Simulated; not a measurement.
# Band structure of CsPbBr₃

CsPbBr₃ in the cubic space group Pm3̄m, with a = 5.870 Å. These bands were taken from an r²SCAN calculation by the program (a plane-wave cutoff of 500 eV and 4 × 4 × 4 k-points). Zero is the top of the valence band.

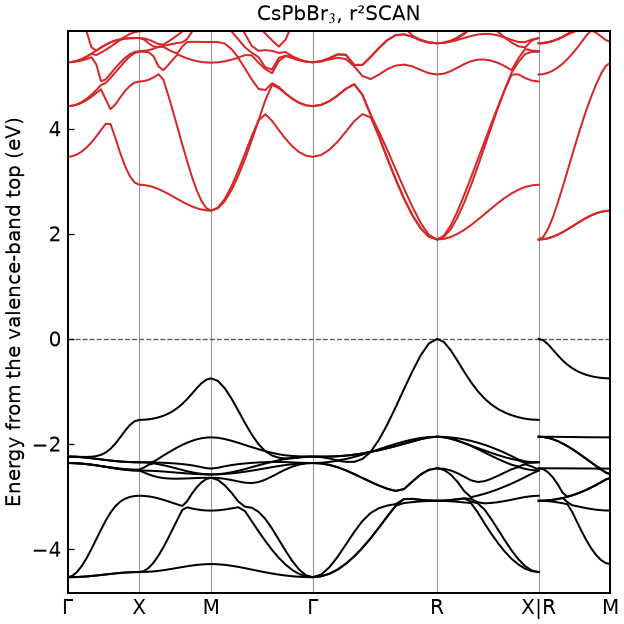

Both band edges lie at R on this path. The smallest gap on the path, 1.89 eV, is a vertical one to within 0.01 eV. The top valence bands (9 of them) reach down to −4.5 eV. Spin–orbit coupling is left out; with Pb in the crystal it would split and shift some of these bands, gaps included.

Cost of the run (SCF, bands and DOS, r2SCAN, CsPbBr3, 5 atoms, k-mesh 4×4×4, cutoff 500 eV, dense mesh 8×8×8): 38 s of wall time on 2 threads of Arm Neoverse V2, shared host.
